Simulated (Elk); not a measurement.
**BaMn2As2: which magnetic order is lowest**

A self-consistent run ends on one state, which hangs on the start. Several orders of BaMn2As2 are started in Elk and their energies compared.

Calculated with Elk 11.2.3 (patched build); PBE; all-electron APW+lo, Dirac cores, scalar-relativistic bands.

Experimental background.

“Pressure Induced Metallization of BaMn2As2” (2011, arxiv:1110.4969) quotes from earlier work for BaMn2As2, tetragonal ThCr2Si2-type (bulk crystal): moment (local ordered moment per Mn) about 3.88 μB [literature value quoted in the introduction, from another sample].

**1. Set-up**

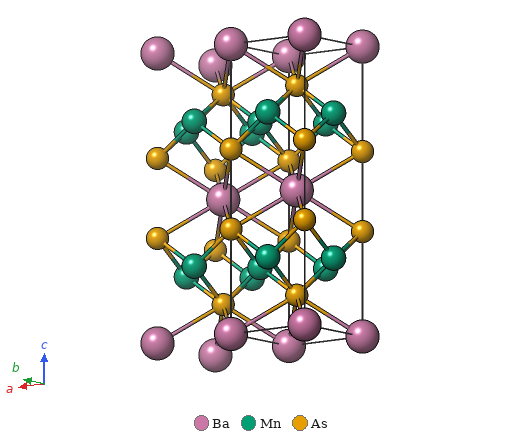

The starting structure, seen from a free direction (barium pink, manganese teal, arsenic orange). 2×1×1 cells are drawn. This picture shows the conventional cell, with its axes. Some periodic images of atoms are drawn too.

The cell comes from a database of computed structures and need not be the stable phase.

**2. Start 1: ferro ++**

Parallel moments need no larger cell; this start tests for a ferromagnetic state only.

Moments are seeded by fields in the spheres (the last three columns under atoms), set against the wanted direction and reduced each loop.

Input file elk.in:

```
tasks
  0

xctype
  20

rgkmax
  7.0

nempty
  8

swidth
  0.001837

reducebf
  0.5

epsengy
  1e-05

maxscl
  100

lmaxi
  3

spinpol
  .true.

sppath
  './'

avec
  -4.02859327759 4.02859327759 12.64318528189
  4.02859327759 -4.02859327759 12.64318528189
  4.02859327759 4.02859327759 -12.64318528189

atoms
  3
  'Ba.in'
  1
  0.0000000000 0.0000000000 0.0000000000   0.000000 0.000000 0.000000
  'Mn.in'
  2
  0.7500000000 0.2500000000 0.5000000000   0.000000 0.000000 -0.175000
  0.2500000000 0.7500000000 0.5000000000   0.000000 0.000000 -0.175000
  'As.in'
  2
  0.6380767200 0.6380767200 0.0000000000   0.000000 0.000000 0.000000
  0.3619232800 0.3619232800 0.0000000000   0.000000 0.000000 0.000000

ngridk
  12 12 12
```

Launch:

```sh
OMP_NUM_THREADS=4 elk
```

Numbers of over 12 decimals in the logs are rounded to 6 here.

The program printed:

```text
Warning(init1): few empty states an atom for a second variation :    8.000000000
 they are its basis, with spin, DFT+U, afieldc (12 by default), in Hartree-Fock and RDMFT; 30 and more for pressures
Warning(gndstate): core states of species 3 leak from the muffin-tin :   0.1423427754E-03

--- INFO.OUT ---
┌─────────────────────────┐
│ Elk code version 11.2.3 │
└─────────────────────────┘

All units are atomic (Hartree, Bohr, etc.)

┌─────────────────────────────────────────────────┐
│ Ground-state run starting from atomic densities │
└─────────────────────────────────────────────────┘

Lattice vectors :
  -4.028593278       4.028593278       12.64318528
   4.028593278      -4.028593278       12.64318528
   4.028593278       4.028593278      -12.64318528

Reciprocal lattice vectors :
 -0.5376316069E-17  0.7798237343      0.2484811053
  0.7798237343     -0.5376316069E-17  0.2484811053
  0.7798237343      0.7798237343     -0.3826737897E-18

Unit cell volume      :    820.7735285
Brillouin zone volume :   0.3022151724

Muffin-tin inner radius fraction :   0.1000000000E-01

Nuclei treated as point charges

Species : 1 (Ba)
 parameters loaded from : Ba.in
 name : barium
 nuclear charge    :   -56.00000000
 electronic charge :    56.00000000
 atomic mass :    250331.8071
 muffin-tin radius :    2.800000000
 number of radial points in muffin-tin :   1393
 inner part over the whole radius :   0.9950032293E-02
 number on inner part of muffin-tin    :    996
 approximate nuclear radius :   0.9171481901E-04
 number of mesh points to nuclear radius :    504
 atomic positions (lattice), magnetic fields (Cartesian) :
  1 :   0.00000000  0.00000000  0.00000000    0.00000000  0.00000000  0.00000000

Species : 2 (Mn)
 parameters loaded from : Mn.in
 name : manganese
 nuclear charge    :   -25.00000000
 electronic charge :    25.00000000
 atomic mass :    100145.9370
 muffin-tin radius :    2.400000000
 number of radial points in muffin-tin :    993
 inner part over the whole radius :   0.9953723401E-02
 number on inner part of muffin-tin    :    700
 approximate nuclear radius :   0.7074591925E-04
 number of mesh points to nuclear radius :    330
 atomic positions (lattice), magnetic fields (Cartesian) :
  1 :  -0.25000000  0.25000000  0.50000000    0.00000000  0.00000000 -0.17500000
  2 :   0.25000000 -0.25000000  0.50000000    0.00000000  0.00000000 -0.17500000

Species : 3 (As)
 parameters loaded from : As.in
 name : arsenic
 nuclear charge    :   -33.00000000
 electronic charge :    33.00000000
 atomic mass :    136573.7220
 muffin-tin radius :    2.400000000
 number of radial points in muffin-tin :    993
 inner part over the whole radius :   0.9862024899E-02
 number on inner part of muffin-tin    :    702
 approximate nuclear radius :   0.7712558785E-04
 number of mesh points to nuclear radius :    341
 atomic positions (lattice), magnetic fields (Cartesian) :
  1 :  -0.36192328 -0.36192328  0.00000000    0.00000000  0.00000000  0.00000000
  2 :   0.36192328  0.36192328  0.00000000    0.00000000  0.00000000  0.00000000

Total number of atoms per unit cell :    5
Total muffin-tin volume :    323.5756657
 ratio of muffin-tin to unit cell volume :   0.3942325800

Spin treatment :
 spin-polarised
 global magnetic field (Cartesian) :    0.000000000       0.000000000       0.000000000
 collinear magnetisation in z-direction

Number of Bravais lattice symmetries :   16
Number of crystal symmetries         :   16
Crystal has inversion symmetry
Real symmetric eigensolver will be used

k-point grid :     12    12    12
k-point offset :    0.000000000       0.000000000       0.000000000
k-point set is reduced with full crystal symmetry group
Total number of k-points :      163

Muffin-tin radius times maximum |G+k| :    7.000000000
 using average radius
Maximum |G+k| for APW functions       :    2.822580645
Maximum (1/2)|G+k|²                   :    3.983480749
Maximum |G| for potential and density :    12.00000000
Constant for pseudocharge density :    8
 order of it for each species :   15  15  15
 order of it for pair densities of each species (exact exchange by exxq0 0: 15) :   12   9   9
Radial integration step length :    1

G-vector grid sizes :     54    54    54
Number of G-vectors :    24021

Maximum angular momentum used for
 APW functions            :    8
 outer part of muffin-tin :    6
 inner part of muffin-tin :    3

Total nuclear charge    :   -172.0000000
Total core charge       :    92.00000000
Total valence charge    :    80.00000000
Total excess charge     :    0.000000000
Total electronic charge :    172.0000000

Effective Wigner radius, rₛ :    1.044404566

Number of empty states         :     40
Total number of valence states :    162
Total number of core states    :     92

Third-order local-orbitals added for an l without core states : T
Total number of local-orbitals :    104

Exchange-correlation functional :     20     0     0
 Perdew-Burke-Ernzerhof, Phys. Rev. Lett. 77, 3865 (1996)
 gradient requirement :    1
 generalised gradient approximation (GGA)

Smearing type :    3
 Fermi-Dirac
Smearing width :   0.1837000000E-02
Effective electronic temperature (K) :    580.0787206

Mixing type :    3
 Broyden mixing, J. Phys. A: Math. Gen. 17, L317 (1984)

Kohn-Sham potential initialised from atomic data

┌──────────────────────────────┐
│ Self-consistent loop started │
└──────────────────────────────┘

┌─────────────────┐
│ Loop number : 1 │
└─────────────────┘

Energies :
 Fermi                       :     0.97736093603039E-01
 sum of occupied eigenvalues :     -8987.6075012621
 electron kinetic            :      15659.551283575
 core electron kinetic       :      14792.582667744
 Coulomb                     :     -30168.498981682
 Coulomb potential           :     -24011.785566929
 nuclear-nuclear             :     -1626.0577025561
 electron-nuclear            :     -33106.582635650
 Hartree                     :      4564.1413565247
 Madelung                    :     -18162.606198217
 xc potential                :     -635.11065442933
 xc effective B-field        :    -0.297717
 external B-field            :      0.000000
 exchange                    :     -462.52375127051
 correlation                 :     -8.545031
 electron entropic           :    -0.17461064715927E-02
 total energy                :     -14980.018226195
 (external B-field energy excluded from total)

Density of states at Fermi energy :    159.0711806
 (states/Hartree/unit cell)

Estimated indirect band gap :   0.6106119610E-04
 from k-point 52 to k-point 60
Estimated direct band gap   :   0.8702883435E-03
 at k-point 29

Charges :
 core                        :    92.00000000
[...]
atom 2                    :    2.832864601
  species : 3 (As)
   atom 1                    :  -0.7683269275E-01
   atom 2                    :  -0.7683269275E-01
 total in muffin-tins        :    5.513906193
 total moment                :    5.689430463

┌─────────────────┐
│ Loop number : 2 │
└─────────────────┘

Energies :
 Fermi                       :     0.100192
 sum of occupied eigenvalues :     -8987.4039752826
 electron kinetic            :      15660.785604174
 core electron kinetic       :      14792.808030615
 Coulomb                     :     -30168.204988957
 Coulomb potential           :     -24012.178104129
 nuclear-nuclear             :     -1626.0577025561
 electron-nuclear            :     -33105.589547966
 Hartree                     :      4563.4422615643
 Madelung                    :     -18162.115936893
 xc potential                :     -635.73957605930
 xc effective B-field        :    -0.301331
 external B-field            :      0.000000
 exchange                    :     -462.48006019708
 correlation                 :     -8.544403
 electron entropic           :    -0.17465980312394E-02
 total energy                :     -14978.445594623
 (external B-field energy excluded from total)

Density of states at Fermi energy :    159.0655999
 (states/Hartree/unit cell)

Estimated indirect band gap :   0.7136608711E-04
 from k-point 163 to k-point 56
Estimated direct band gap   :   0.3743368353E-03
 at k-point 163

Charges :
 core                        :    92.00000000
 valence                     :    80.00000000
 interstitial                :    7.764870305
 muffin-tins (core leakage)
  species : 1 (Ba)
   atom 1                    :    53.50527742     (  0.5090178185E-05)
  species : 2 (Mn)
   atom 1                    :    23.99467927     ( -0.2246773292E-06)
   atom 2                    :    23.99467927     ( -0.2246773292E-06)
  species : 3 (As)
   atom 1                    :    31.37024686     (  0.1446190257E-03)
   atom 2                    :    31.37024686     (  0.1446190257E-03)
 total in muffin-tins        :    164.2351297
 total calculated charge     :    171.9994839
 total charge                :    172.0000000
 error                       :   0.5160681656E-03

Moments :
 interstitial                :   0.1864463512
 muffin-tins
  species : 1 (Ba)
   atom 1                    :   0.2512551480E-02
  species : 2 (Mn)
   atom 1                    :    2.849318051
   atom 2                    :    2.849318051
  species : 3 (As)
   atom 1                    :  -0.7517787051E-01
   atom 2                    :  -0.7517787051E-01
 total in muffin-tins        :    5.550792913
 total moment                :    5.737239264

RMS change in Kohn-Sham potential (target) :    3.665012182     (  0.1000000000E-05)
Absolute change in total energy (target)   :    1.572631572     (  0.1000000000E-04)

[... loops 3 to 23 left out ...]

┌──────────────────┐
│ Loop number : 24 │
└──────────────────┘

Energies :
 Fermi                       :     0.229847
 sum of occupied eigenvalues :     -8969.3162597224
 electron kinetic            :      15658.015160589
 core electron kinetic       :      14791.973759180
 Coulomb                     :     -30166.159464855
 Coulomb potential           :     -24014.207131117
 nuclear-nuclear             :     -1626.0577025561
 electron-nuclear            :     -33099.181777001
 Hartree                     :      4559.0800147025
 Madelung                    :     -18159.055899296
 xc potential                :     -612.62525028175
 xc effective B-field        :    -0.499039
 external B-field            :      0.000000
 exchange                    :     -462.26833937628
 correlation                 :     -8.528812
 electron entropic           :    -0.13806330591301E-02
 total energy                :     -14978.942836559
 (external B-field energy excluded from total)

Density of states at Fermi energy :    124.1482046
 (states/Hartree/unit cell)

Estimated indirect band gap :   0.1542031202E-03
 from k-point 114 to k-point 79
Estimated direct band gap   :   0.2230094856E-02
 at k-point 47

Charges :
 core                        :    92.00000000
 valence                     :    80.00000000
 interstitial                :    8.030809539
 muffin-tins (core leakage)
  species : 1 (Ba)
   atom 1                    :    53.65998579     (  0.5035801010E-05)
  species : 2 (Mn)
   atom 1                    :    23.63965964     ( -0.2246773612E-06)
   atom 2                    :    23.63965964     ( -0.2246773612E-06)
  species : 3 (As)
   atom 1                    :    31.51494270     (  0.1423427764E-03)
   atom 2                    :    31.51494270     (  0.1423427764E-03)
 total in muffin-tins        :    163.9691905
 total calculated charge     :    171.9994986
 total charge                :    172.0000000
 error                       :   0.5013651663E-03

Moments :
 interstitial                :   0.5781665220
 muffin-tins
  species : 1 (Ba)
   atom 1                    :   0.4022518975E-01
  species : 2 (Mn)
   atom 1                    :    3.659559608
   atom 2                    :    3.659559608
  species : 3 (As)
   atom 1                    :  -0.7179427555E-01
   atom 2                    :  -0.7179427555E-01
 total in muffin-tins        :    7.215755855
 total moment                :    7.793922377

RMS change in Kohn-Sham potential (target) :   0.3580085473E-07 (  0.1000000000E-05)
Absolute change in total energy (target)   :   0.4545438060E-05 (  0.1000000000E-04)

Convergence targets achieved

┌──────────────────┐
│ Loop number : 25 │
└──────────────────┘

Energies :
 Fermi                       :     0.229847
 sum of occupied eigenvalues :     -8969.3162594667
 electron kinetic            :      15658.015159490
 core electron kinetic       :      14791.973758755
 Coulomb                     :     -30166.159463941
 Coulomb potential           :     -24014.207131831
 nuclear-nuclear             :     -1626.0577025561
 electron-nuclear            :     -33099.181774510
 Hartree                     :      4559.0800131255
 Madelung                    :     -18159.055898025
 xc potential                :     -612.62524828374
 xc effective B-field        :    -0.499039
 external B-field            :      0.000000
 exchange                    :     -462.26833921499
 correlation                 :     -8.528812
 electron entropic           :    -0.13806335347610E-02
 total energy                :     -14978.942836588
 (external B-field energy excluded from total)

Density of states at Fermi energy :    124.1482410
 (states/Hartree/unit cell)

Estimated indirect band gap :   0.1542125025E-03
 from k-point 114 to k-point 79
Estimated direct band gap   :   0.2230077651E-02
 at k-point 47

Charges :
 core                        :    92.00000000
 valence                     :    80.00000000
 interstitial                :    8.030809615
 muffin-tins (core leakage)
  species : 1 (Ba)
   atom 1                    :    53.65998581     (  0.5035800825E-05)
  species : 2 (Mn)
   atom 1                    :    23.63965958     ( -0.2246772759E-06)
   atom 2                    :    23.63965958     ( -0.2246772759E-06)
  species : 3 (As)
   atom 1                    :    31.51494271     (  0.1423427754E-03)
   atom 2                    :    31.51494271     (  0.1423427754E-03)
 total in muffin-tins        :    163.9691904
 total calculated charge     :    171.9994986
 total charge                :    172.0000000
 error                       :   0.5013651749E-03

Moments :
 interstitial                :   0.5781666576
 muffin-tins
  species : 1 (Ba)
   atom 1                    :   0.4022523591E-01
  species : 2 (Mn)
   atom 1                    :    3.659559219
   atom 2                    :    3.659559219
  species : 3 (As)
   atom 1                    :  -0.7179437277E-01
   atom 2                    :  -0.7179437277E-01
 total in muffin-tins        :    7.215754929
 total moment                :    7.793921586

┌──────────────────────────────┐
│ Self-consistent loop stopped │
└──────────────────────────────┘

Warning : core states of species 3 leak from the muffin-tin :   0.1423427754E-03

Wrote STATE.OUT
```

Wall time 24 min (4 threads of Arm Neoverse V2, shared host); peak memory 0.79 GiB; 1.6 h of CPU time.

Spin moment in the muffin-tin sphere by atom:

```
atom  spin moment in the muffin-tin sphere (μB)
 Ba1                                       0.04
 Mn2                                       3.66
 Mn3                                       3.66
 As4                                      -0.07
 As5                                      -0.07
```

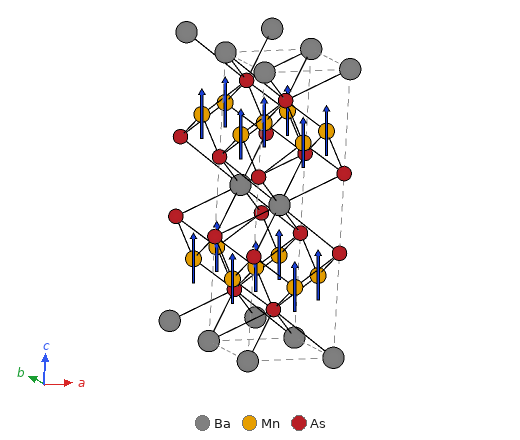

Spin moment in the muffin-tin sphere as arrows, the longest 3.66 μB. Up and down stand for the sign. Arrows give size and sign along the axis of quantisation, drawn up and down the page. 1×2×1 conventional cells are drawn. Some periodic images of atoms are drawn too.

Read from the output:

* density of states at the Fermi level: 4.562 states/eV/cell
* moment between the spheres: 0.5782 μB
* magnetization: 7.794 μB
* final state: ferromagnetic

After 25 cycles the largest moment stands at 3.66 μB.

[end of part 1 of 2]

[Logs and program files are shortened in this print: banners, set-up blocks, solver, clock and traceback lines can be left out without a mark of their own.]

[Logs are printed without paths, hosts, clocks, repeated set-up lines and the standing remarks that a program may print on its own settings, such as how far it seeks lower states.]

[Hosts, paths, dates, database ids (printed as entryN), source tags and the programs' standing remarks are cut or masked in the printed files.]

[Where a cell is said to come from a database of computed structures, the database is the Materials Project.]
